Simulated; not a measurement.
# Geometry relaxation of TiCo$_{3}$ (part 1 of 3)

- system: TiCo$_{3}$ (Pm-3m, 4 atoms in the cell)
- method: DFT r2SCAN, scalar-relativistic, plane waves, PAW, spin-polarised

The structure was made by swapping elements on the sites of another compound; it need not be a known phase. It belongs to a series of runs on one base structure; here: Hf -> Ti, Rh -> Co on all its sites, cell and atoms relaxed. Figures and captions count atoms from 1; the log counts them from 0 in places.

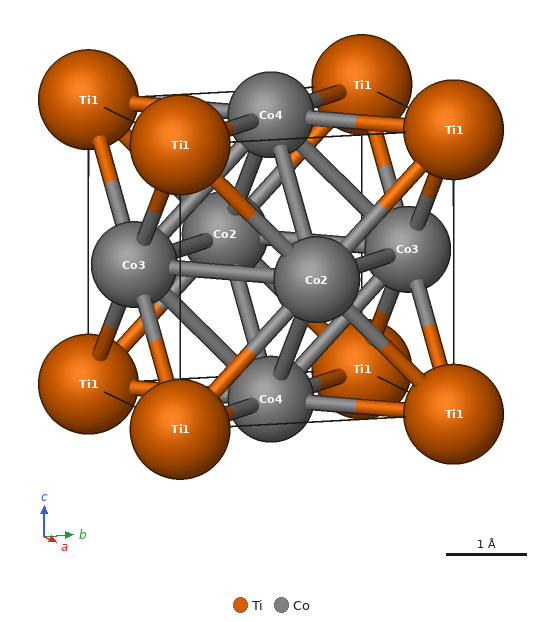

**Figure 1.** The starting structure (ball-and-stick view of the cell of the calculation, seen slightly off an axis; atoms are numbered from 1 in the order of the input). An atom can appear more than once, as a periodic image. Near neighbours in the periodic cell (some may lie outside the picture): Ti has 12 Co at 2.57 Å; Co has 8 Co at 2.57 Å and 4 Ti at 2.57 Å.

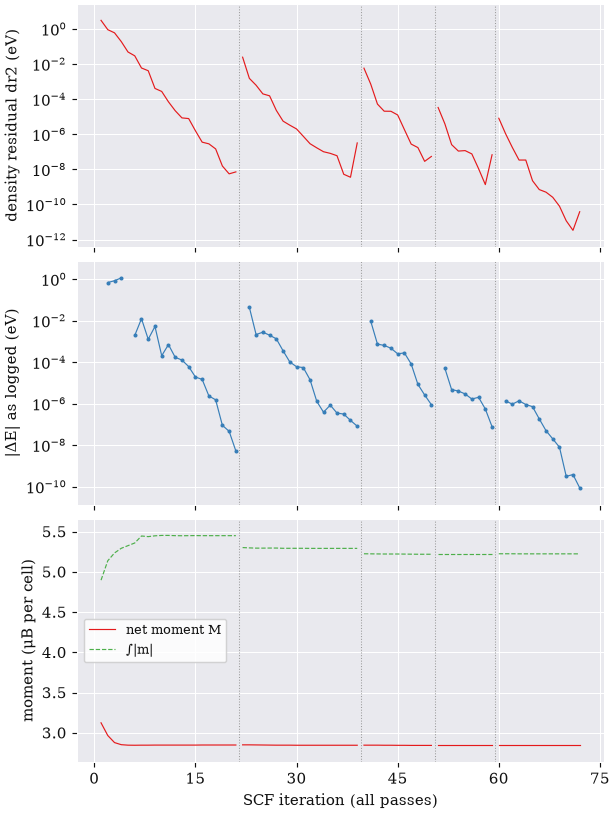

**Figure 2.** Convergence of the self-consistent field: density residual dr2, size of the energy change and magnetic moment against the SCF iteration. The dotted lines part the SCF passes of the relaxation: geometry steps, rejected trials and re-solves on a re-selected basis. The 5 passes take 9 to 21 iterations each, 72 in all. The net moment goes from 3.1 to 2.8 μB per cell.

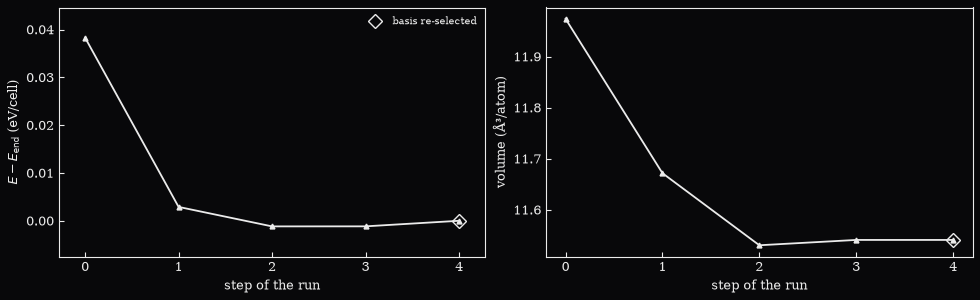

**Figure 3.** Progress of the relaxation, step by step (the first geometry is step 0 here and step 1 in the log).

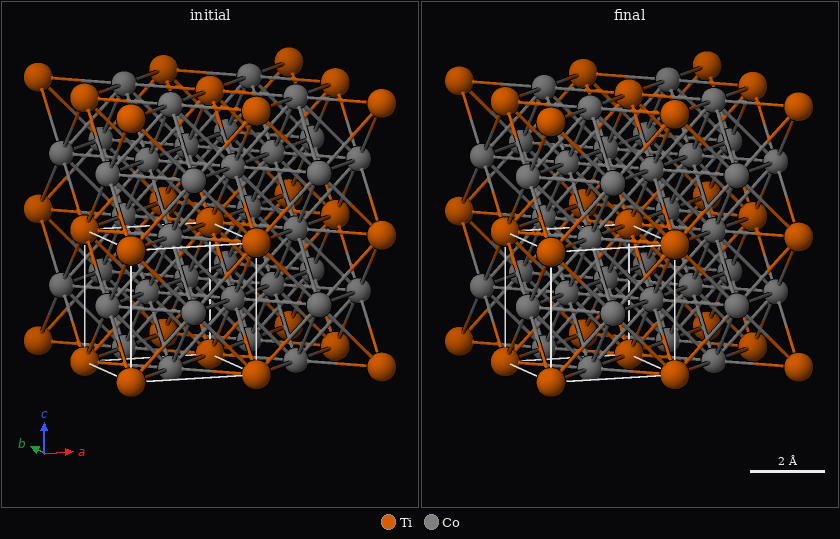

**Figure 4.** Before (left) and after (right) the relaxation, at one scale (ball-and-stick view of the cell of the calculation, repeated 2 × 2 × 2, seen slightly off an axis). After 3 geometry steps the energy has fallen by 39.5 meV per cell of the calculation. All forces vanish by symmetry, so only the cell relaxes. The pressure goes from −6.79 to −0.03 GPa. No atom moves by more than 0.005 Å relative to the cell. Cell: a = b = c 3.632 → 3.587 Å (−1.2 %). Volume −3.6 %. Among the contacts that change: Ti1–Co2 2.568 → 2.537 Å, Co2–Co3 2.568 → 2.537 Å. The space group stays Pm-3m (No. 221). A last SCF at the same geometry on a re-selected plane-wave basis shifts the energy by +1.2 meV per cell of the calculation. (Atoms are counted from 1 in the order of the input.)

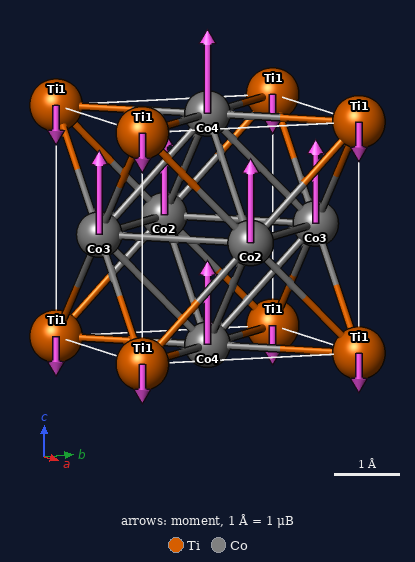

**Figure 5.** Magnetic moments of the sites as pink arrows (ball-and-stick view of the cell of the calculation, seen slightly off an axis; atoms are numbered from 1 in the order of the input); small moments hardly show. The run is collinear, so the axis drawn is arbitrary. Site moments: all 3 Co atoms (1.33 μB); Ti1 (−0.64 μB). They are counted near the atoms and needn't add up to the moment of the cell.

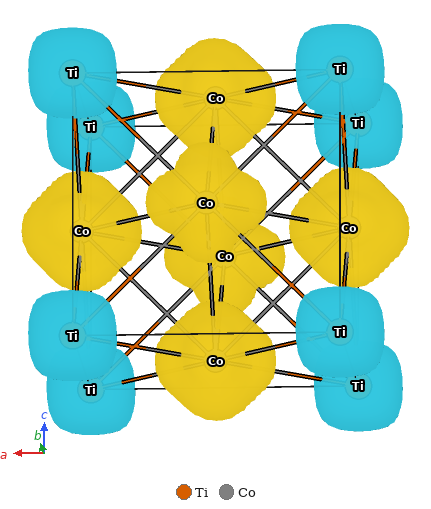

**Figure 6.** Isosurfaces of the spin density (up minus down) at +0.15 (yellow) and −0.15 e/Å³ (cyan), seen at an oblique angle. Sticks mark near contacts. The outline is the cell set on symmetry axes of the magnetic structure. The spin density sits on Ti: −0.6 μB; Co: +1.3 μB (×3) in one cell of 4 atoms: ferrimagnetic. The cell of the calculation (4 atoms) carries 2.8 μB net. Core electrons are frozen (PAW), so the fields are smoothed inside the atomic spheres.

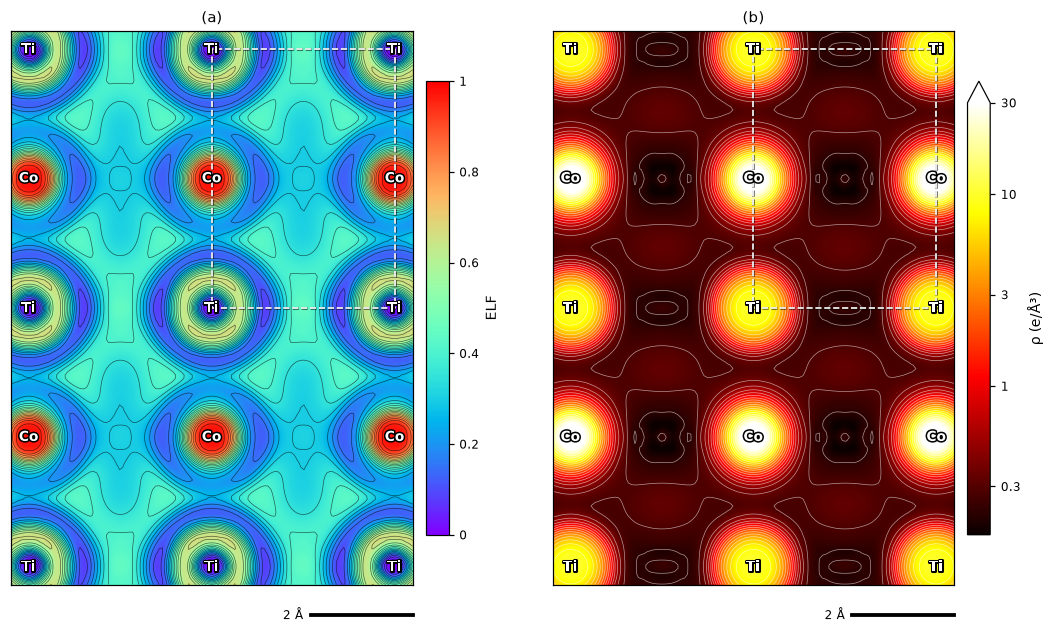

**Figure 7.** (a) electron localisation function; (b) valence pseudo-density on the (101) plane of the conventional cell of the magnetic structure. Atoms in the plane: Ti and Co. Ti–Co (2.54 Å): ρ at the midpoint is about 0.3 e/Å³; the ELF is about 0.25 at the midpoint (no shared electron pair). Away from the nuclei the density in this plane falls to 0.17 e/Å³ at its lowest. The strong features right at Ti and Co lie inside the PAW spheres (semicore, d or f shells) and say nothing about bonding.

The input that produced these results follows, with the program's output.

**The input**
```yaml
crystal:
  lattice:
    - [3.6316091912, 0.0, 0.0]
    - [0.0, 3.6316091912, 0.0]
    - [0.0, 0.0, 3.6316091912]
  atoms:
    - { symbol: Ti, position: [0.0, 0.0, 0.0], spin: -0.79 }
    - { symbol: Co, position: [0.0, 0.5, 0.5], spin: 1.48 }
    - { symbol: Co, position: [0.5, 0.0, 0.5], spin: 1.48 }
    - { symbol: Co, position: [0.5, 0.5, 0.0], spin: 1.48 }
basis:
  ecutwfc: 500
kpoints:
  mp_grid: { grid: [12, 12, 12] }
hamiltonian:
  xc: r2scan
scf:
  occupations: { method: gaussian, width: 0.1 }
output:
  forces: true
  stress: true
  eigenvalues: true
  populations: true
  write_density: true
  write_potential: true
  elf: true
  volumetric_format: npy
magnetization:
  spin_polarized: true
relax:
  adjacent_minimum: "off"
  f_tol: 0.01
  max_steps: 60
  cell: { stress_tol: 0.1 }
```

Launch command:
```bash
dft run input.yaml --threads 1 --pin off --max-ram 2560MiB --backend cpu --events-out ev --progress --plain --runs-dir out
```

**Output**
```
Engine: dft, x86_64-unknown-linux-gnu
Pseudopotentials: kind: paw
Pseudopotential: Ti, paw, valence charge 12, recommended cutoff 500 eV (meta_gga), Ti.paw
Pseudopotential: Co, paw, valence charge 17, recommended cutoff 500 eV (meta_gga), Co.paw
Functional definition: r2SCAN
  parameter k0 = 0.174
  parameter k1 = 0.065
  parameter a1 = 4.9479
  exchange = r2scan_x(k0 = k0, k1 = k1, a1 = a1)
  correlation = r2scan_c
Crystal: 4 atoms, lattice volume = 47.896 Å³
Basis set: ecut = 500 eV, 1213 PW (Γ), exchange–correlation on 108×108×108 points (64 copies of the dense FFT grid, shifted against one another)
Bands: 41, of which v1, the nominal top of the filled ones, is band 32 counted from 1 (31 counted from 0)
Symmetry: 48 space group operations
Space group: Pm-3m (ITA 221), of the structure as read, at distance tolerance 3.6e-5 Å
Magnetic group: BNS 221.92 (UNI 1594), of the structure as read, at distance tolerance 3.6e-5 Å
k-points: 84 of 1728
Non-local potential: Ti, projectors of the file, l = 0: 3, l = 1: 2, l = 2: 3, l = 3: 1
Non-local potential: Co, projectors of the file, l = 0: 3, l = 1: 2, l = 2: 3, l = 3: 1
PAW form: soft (Blöchl's): semilocal exchange-correlation on the pseudo side does not see the compensation charge
PAW frozen core: Ti, regenerated for the run's functional (the file was generated under x = pbe(κ = 0.804, μ = 0.2195149727645171), c = pbe(β = 0.06672455060314922))
PAW frozen core: Co, regenerated for the run's functional (the file was generated under x = pbe(κ = 0.804, μ = 0.2195149727645171), c = pbe(β = 0.06672455060314922))
PAW one-centre angular grid: Ti, 590 points (default); XC on 160 Gauss nodes
PAW one-centre angular grid: Co, 590 points (default); XC on 160 Gauss nodes
Initial density: superposition of atomic densities (chi_scale 0.1, normalization cell)
Starting moments: Σ|m| = 5.23 μB on 4 of 4 sites
Initial wavefunctions: pseudopotential atomic-orbital guess
Functional: x = r2scan, c = r2scan; τ floored in thin density (d = 2e-4 eV/Å³)
```

Cost: the r2SCAN cell relaxation behind this (4 atoms in its input) took 6.8 min (wall time) on one thread of Intel Xeon Platinum 8259CL (Skylake/Cascade Lake), with a peak memory of 0.75 GiB. The host was shared, so the time is rough. The program was a development build.
